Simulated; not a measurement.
# Al2F4H4N2: a spread of methods and bases

Aim: run Al2F4H4N2 under a spread of inputs, and see what each costs and gives.

Computed with an electronic-structure code, Gaussian basis. Level: the settings change from run to run.

### 1 The molecule

An earlier PBE0-D4 in a triple-zeta def2 set relaxation fixed the geometry.

SMILES `[F][Al-]1([F])[NH2+][Al-]([F])([F])[NH2+]1`, 12 atoms, charge 0, spin multiplicity 1.

Atoms are counted from 1 here; the program's logs count them from 0.

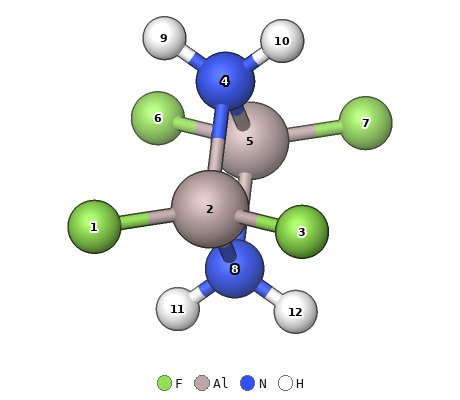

The structure; fluorine green, aluminium light grey, nitrogen blue, hydrogen white; atoms are numbered from 1 in the order of the file.

### 2 r2SCAN/aug-pcseg-2

Options: density fitting with def2-universal-jkfit, a point charge of 0.50 e beside it, D4 dispersion, high accuracy.

Contents of in.yaml:

```yaml
crystal:
  periodic: [false, false, false]
  atoms:
    - {symbol: F, position_ang: [0.684704, -0.728197, 2.417923]}
    - {symbol: Al, position_ang: [0.936927, -0.624987, 0.789761]}
    - {symbol: F, position_ang: [2.292998, -1.258252, 0.093209]}
    - {symbol: N, position_ang: [0.638467, 1.175940, 0.173176]}
    - {symbol: Al, position_ang: [-0.937061, 0.625011, -0.789599]}
    - {symbol: F, position_ang: [-2.292438, 1.257714, -0.091160]}
    - {symbol: F, position_ang: [-0.686588, 0.729263, -2.417951]}
    - {symbol: N, position_ang: [-0.638081, -1.176097, -0.173766]}
    - {symbol: H, position_ang: [0.467751, 1.851813, 0.910656]}
    - {symbol: H, position_ang: [1.379786, 1.551212, -0.409421]}
    - {symbol: H, position_ang: [-1.379425, -1.551746, 0.408571]}
    - {symbol: H, position_ang: [-0.467040, -1.851684, -0.911419]}
basis:
  gaussian: {orbitals: aug-pcseg-2, fitting: {mean_field: def2-universal-jkfit}, point_charges: [{charge: 0.50, position_ang: [5.904, 0.259, 0.676]}]}
hamiltonian: {xc: {name: r2SCAN}, dispersion: d4}
accuracy: high
output: {forces: true}
```

Started as:

```console
dft run in.yaml --threads 4 --pin off --events-out ev --progress --plain --max-ram 11315MiB
```

The program printed (excerpt; [...] marks lines left out):

```text
Functional definition: r2SCAN
  name "r2SCAN"
  cite "Furness, Kaplan, Ning, Perdew & Sun, J. Phys. Chem. Lett. 11, 8208 (2020) doi:10.1021/acs.jpclett.0c02405"
  cite "Furness, Kaplan, Ning, Perdew & Sun, J. Phys. Chem. Lett. 11, 9248 (2020) doi:10.1021/acs.jpclett.0c03077"
  parent r2scan
[...]
790 factors; integrals over basis functions are off by at most 8.8e-1 eV
[...]
mean field -27120.05842251 eV, -996.6437643914 hartree, gradient 1.9e-8 eV, S^2 0.000000; 0 other end points of the search recorded, 0 dependent functions left out
[...]
reference -27120.05842459 eV, -996.6437644677 hartree; 40, 40 occupied and 428, 428 virtual orbitals, 790 factors
Total energy: -27120.13506412 eV, -996.6465809186 hartree
Atom 0 at     0.684704    -0.728197     2.417923 Å, force     0.125152     0.014065    -0.017779 eV/Å
Atom 1 at     0.936927    -0.624987     0.789761 Å, force    -0.529940    -0.001725     0.022918 eV/Å
Atom 2 at     2.292998    -1.258252     0.093209 Å, force     0.329509     0.032488    -0.015352 eV/Å
Atom 3 at     0.638467     1.175940     0.173176 Å, force     0.184620    -0.056991     0.062009 eV/Å
Atom 4 at    -0.937061     0.625011    -0.789599 Å, force    -0.251753     0.002347    -0.089458 eV/Å
Atom 5 at    -2.292438     1.257714    -0.091160 Å, force     0.087350    -0.015388     0.008877 eV/Å
Atom 6 at    -0.686588     0.729263    -2.417951 Å, force     0.072878    -0.004577     0.038094 eV/Å
Atom 7 at    -0.638081    -1.176097    -0.173766 Å, force     0.162174     0.045048     0.044997 eV/Å
Atom 8 at     0.467751     1.851813     0.910656 Å, force    -0.009680     0.041723    -0.009628 eV/Å
Atom 9 at     1.379786     1.551212    -0.409421 Å, force    -0.063566     0.071393    -0.015838 eV/Å
Atom 10 at    -1.379425    -1.551746     0.408571 Å, force    -0.020954    -0.034828    -0.015893 eV/Å
Atom 11 at    -0.467040    -1.851684    -0.911419 Å, force    -0.057664    -0.032280    -0.005328 eV/Å
Dipole moment:    -0.122548    -0.006370    -0.016191 e Å
```

Run time: 51 s. Hardware: 4 threads of Arm Neoverse V1, shared host; peak memory 1.4 GiB.

Largest force 0.530 eV/Å, dipole 0.59 D.

### 3 PBE-QIDH/x2c-TZVPPall

Set apart from the defaults: a grid of angular degree 11.

Edit in.yaml of step 2 so:

```diff
@@ -16,5 +16,4 @@
 basis:
-  gaussian: {orbitals: aug-pcseg-2, fitting: {mean_field: def2-universal-jkfit}, point_charges: [{charge: 0.50, position_ang: [5.904, 0.259, 0.676]}]}
-hamiltonian: {xc: {name: r2SCAN}, dispersion: d4}
-accuracy: high
+  gaussian: {orbitals: x2c-TZVPPall, final_grid: {core_spheres: 5, valence_spheres: 4, degree: 11}}
+hamiltonian: {xc: {name: PBE-QIDH}}
 output: {forces: true}
```

Launched as before.

The program printed (excerpt; [...] marks lines left out):

```text
Functional definition: PBE-QIDH
  name "PBE-QIDH"
  cite "Brémond, Sancho-García, Pérez-Jiménez & Adamo, J. Chem. Phys. 141, 031101 (2014) doi:10.1063/1.4890314"
  cite "Perdew, Burke & Ernzerhof, Phys. Rev. Lett. 77, 3865 (1996) doi:10.1103/PhysRevLett.77.3865"
[...]
2002 factors; integrals over basis functions are off by at most 8.5e-4 eV
[...]
mean field -27119.84291072 eV, -996.6358444793 hartree, gradient 8.0e-6 eV, S^2 0.000000; 0 other end points of the search recorded, 0 dependent functions left out
16 core orbitals not correlated: weight in the atoms' cores, before any rotation towards them, 1.000 or more for the frozen orbitals, at most 0.000 for the correlated occupied ones
reference -27119.84292584 eV, -996.6358450347 hartree; 24, 24 occupied and 286, 286 virtual orbitals, 2002 factors
second order -47.97646410 eV of doubles, -0.00000000 eV of singles
[...]
Atom 2 at     2.292998    -1.258252     0.093209 Å, force    -0.164823     0.068659     0.140939 eV/Å
Atom 3 at     0.638467     1.175940     0.173176 Å, force     0.098941     0.183051     0.027045 eV/Å
Atom 4 at    -0.937061     0.625011    -0.789599 Å, force    -0.008877     0.006348    -0.007253 eV/Å
Atom 5 at    -2.292438     1.257714    -0.091160 Å, force     0.164382    -0.068518    -0.141612 eV/Å
Atom 6 at    -0.686588     0.729263    -2.417951 Å, force    -0.079645     0.011820     0.212747 eV/Å
Atom 7 at    -0.638081    -1.176097    -0.173766 Å, force    -0.099183    -0.182799    -0.026675 eV/Å
Atom 8 at     0.467751     1.851813     0.910656 Å, force     0.052329    -0.195083    -0.216480 eV/Å
Atom 9 at     1.379786     1.551212    -0.409421 Å, force    -0.215745    -0.106361     0.171809 eV/Å
Atom 10 at    -1.379425    -1.551746     0.408571 Å, force     0.216161     0.106843    -0.171923 eV/Å
Atom 11 at    -0.467040    -1.851684    -0.911419 Å, force    -0.052519     0.194397     0.216194 eV/Å
Dipole moment:     0.000480    -0.000228    -0.000797 e Å
```

Run time: 33 s. Hardware: 4 threads of Arm Neoverse V1, shared host; peak memory 1.3 GiB.

Largest force 0.296 eV/Å, dipole 0.00 D.

### 4 HF/def2-SVPD

Edit in.yaml of step 3 so:

```diff
@@ -16,4 +16,4 @@
 basis:
-  gaussian: {orbitals: x2c-TZVPPall, final_grid: {core_spheres: 5, valence_spheres: 4, degree: 11}}
-hamiltonian: {xc: {name: PBE-QIDH}}
+  gaussian: {orbitals: def2-SVPD}
+hamiltonian: {xc: {name: HF}}
 output: {forces: true}
```

Launched as before.

The program printed (excerpt; [...] marks lines left out):

```text
Functional definition: HF
  name "HF"
  cite "Fock, Z. Phys. 61, 126 (1930) doi:10.1007/BF01340294"
  parent pbe
[...]
2012 factors; integrals over basis functions are off by at most 1.0e-3 eV
[...]
mean field -27015.75231349 eV, -992.8105855860 hartree, gradient 9.2e-6 eV, S^2 0.000000; 0 other end points of the search recorded, 0 dependent functions left out
[...]
reference -27015.75231349 eV, -992.8105855860 hartree; 40, 40 occupied and 172, 172 virtual orbitals, 2012 factors
Total energy: -27015.75231349 eV, -992.8105855860 hartree
Atom 0 at     0.684704    -0.728197     2.417923 Å, force    -0.024484    -0.029922     0.292250 eV/Å
Atom 1 at     0.936927    -0.624987     0.789761 Å, force    -0.033009     0.021814    -0.027308 eV/Å
Atom 2 at     2.292998    -1.258252     0.093209 Å, force     0.248689    -0.119783    -0.103382 eV/Å
Atom 3 at     0.638467     1.175940     0.173176 Å, force     0.246539     0.454706     0.066901 eV/Å
Atom 4 at    -0.937061     0.625011    -0.789599 Å, force     0.032830    -0.021499     0.028037 eV/Å
Atom 5 at    -2.292438     1.257714    -0.091160 Å, force    -0.248889     0.119747     0.103123 eV/Å
Atom 6 at    -0.686588     0.729263    -2.417951 Å, force     0.024578     0.029700    -0.292240 eV/Å
Atom 7 at    -0.638081    -1.176097    -0.173766 Å, force    -0.246409    -0.454581    -0.067085 eV/Å
Atom 8 at     0.467751     1.851813     0.910656 Å, force     0.074628    -0.221158    -0.263583 eV/Å
Atom 9 at     1.379786     1.551212    -0.409421 Å, force    -0.255416    -0.112276     0.214194 eV/Å
Atom 10 at    -1.379425    -1.551746     0.408571 Å, force     0.255632     0.112461    -0.214303 eV/Å
Atom 11 at    -0.467040    -1.851684    -0.911419 Å, force    -0.074688     0.220792     0.263395 eV/Å
Dipole moment:     0.000517    -0.000247    -0.000860 e Å
```

Wall time 4.7 s (4 threads of Arm Neoverse V1, shared host); peak memory 0.76 GiB.

Largest force 0.522 eV/Å, dipole 0.00 D.

### 5 BLYP/STO-3G

Options: charge -1, multiplicity 2.

Edit in.yaml of step 4 so:

```diff
@@ -16,4 +16,6 @@
 basis:
-  gaussian: {orbitals: def2-SVPD}
-hamiltonian: {xc: {name: HF}}
+  gaussian: {orbitals: STO-3G}
+total_charge: -1
+magnetization: {spin_polarized: true, initial_magnetization: 1}
+hamiltonian: {xc: {name: BLYP}}
 output: {forces: true}
```

The command is unchanged.

The program printed (excerpt; [...] marks lines left out):

```text
Functional definition: BLYP
  name "BLYP"
  cite "Becke, Phys. Rev. A 38, 3098 (1988) doi:10.1103/PhysRevA.38.3098"
  cite "Lee, Yang & Parr, Phys. Rev. B 37, 785 (1988) doi:10.1103/PhysRevB.37.785"
[...]
675 factors; integrals over basis functions are off by at most 8.5e-5 eV
[...]
mean field -26743.03641616 eV, -982.7884612129 hartree, gradient 1.1e-5 eV, S^2 0.750234; 0 other end points of the search recorded, 0 dependent functions left out
[...]
reference -26743.03666471 eV, -982.7884703468 hartree; 41, 40 occupied and 11, 12 virtual orbitals, 675 factors
Total energy: -26743.03666471 eV, -982.7884703468 hartree
Atom 0 at     0.684704    -0.728197     2.417923 Å, force    -0.108660    -0.229775     1.958722 eV/Å
Atom 1 at     0.936927    -0.624987     0.789761 Å, force    -0.067115     0.044022    -0.055844 eV/Å
Atom 2 at     2.292998    -1.258252     0.093209 Å, force     1.683223    -0.820292    -0.631289 eV/Å
Atom 3 at     0.638467     1.175940     0.173176 Å, force    -1.334226    -2.456961    -0.361975 eV/Å
Atom 4 at    -0.937061     0.625011    -0.789599 Å, force     0.066447    -0.044317     0.056543 eV/Å
Atom 5 at    -2.292438     1.257714    -0.091160 Å, force    -1.681995     0.819712     0.632838 eV/Å
Atom 6 at    -0.686588     0.729263    -2.417951 Å, force     0.107221     0.230989    -1.959614 eV/Å
Atom 7 at    -0.638081    -1.176097    -0.173766 Å, force     1.333400     2.457496     0.363334 eV/Å
Atom 8 at     0.467751     1.851813     0.910656 Å, force    -0.524766     2.931748     2.943004 eV/Å
Atom 9 at     1.379786     1.551212    -0.409421 Å, force     3.065888     1.748463    -2.253978 eV/Å
Atom 10 at    -1.379425    -1.551746     0.408571 Å, force    -3.065822    -1.750189     2.252560 eV/Å
Atom 11 at    -0.467040    -1.851684    -0.911419 Å, force     0.526404    -2.930897    -2.944301 eV/Å
Dipole moment:     0.000224    -0.000058    -0.000317 e Å
```

It took 1.7 s on 4 threads of Arm Neoverse V1, shared host; peak memory 0.73 GiB.

Largest force 4.188 eV/Å, ⟨S²⟩ 0.750.

### 6 wB97M-V/def2-SVPD

Edit in.yaml of step 5 so:

```diff
@@ -16,6 +16,4 @@
 basis:
-  gaussian: {orbitals: STO-3G}
-total_charge: -1
-magnetization: {spin_polarized: true, initial_magnetization: 1}
-hamiltonian: {xc: {name: BLYP}}
+  gaussian: {orbitals: def2-SVPD}
+hamiltonian: {xc: {name: wB97M-V}}
 output: {forces: true}
```

The command is unchanged.

The program printed (excerpt; [...] marks lines left out):

```text
Functional definition: wB97M-V
  name "wB97M-V"
  cite "Mardirossian & Head-Gordon, J. Chem. Phys. 144, 214110 (2016) doi:10.1063/1.4952647"
  cite "Becke, J. Chem. Phys. 107, 8554 (1997) doi:10.1063/1.475007"
  cite "Vydrov & Van Voorhis, J. Chem. Phys. 133, 244103 (2010) doi:10.1063/1.3521275"
  # Of w^i u^j: cxij and so on, Table III.
[...]
  gx(w, u) = 1 - cx + cx01*u + cx10*w
  gss(w, u) = css00 + css04*u^4 + css10*w + css20*w^2 + css43*w^4*u^3
  gos(w, u) = cos00 + cos10*w + (cos20 + cos21*u)*w^2 + (cos60 + cos61*u)*w^6
[...]
      + integral(e_c_pw_mod_opposite_spin*gos(b97_w_opposite, b97_u_opposite)) + vv10(b, c)
1822 factors; their error is unknown
706 factors; integrals over basis functions are off by at most 1.6e-5 eV
[...]
Atom 2 at     2.292998    -1.258252     0.093209 Å, force     0.735693    -0.340233    -0.400793 eV/Å
Atom 3 at     0.638467     1.175940     0.173176 Å, force    -0.029237    -0.053369    -0.007972 eV/Å
Atom 4 at    -0.937061     0.625011    -0.789599 Å, force     0.367706    -0.244903     0.309886 eV/Å
Atom 5 at    -2.292438     1.257714    -0.091160 Å, force    -0.735514     0.339936     0.401284 eV/Å
Atom 6 at    -0.686588     0.729263    -2.417951 Å, force     0.155815     0.046580    -0.889501 eV/Å
Atom 7 at    -0.638081    -1.176097    -0.173766 Å, force     0.029232     0.053523     0.007984 eV/Å
Atom 8 at     0.467751     1.851813     0.910656 Å, force    -0.030232     0.170412     0.170741 eV/Å
Atom 9 at     1.379786     1.551212    -0.409421 Å, force     0.178227     0.101848    -0.130875 eV/Å
Atom 10 at    -1.379425    -1.551746     0.408571 Å, force    -0.178019    -0.101855     0.130627 eV/Å
Atom 11 at    -0.467040    -1.851684    -0.911419 Å, force     0.030346    -0.170624    -0.171027 eV/Å
Dipole moment:     0.000490    -0.000231    -0.000812 e Å
```

Run time: 23 s. Hardware: 4 threads of Arm Neoverse V1, shared host; peak memory 1.2 GiB.

Largest force 0.904 eV/Å, dipole 0.00 D.

(Part 1 of 2 ends here.)
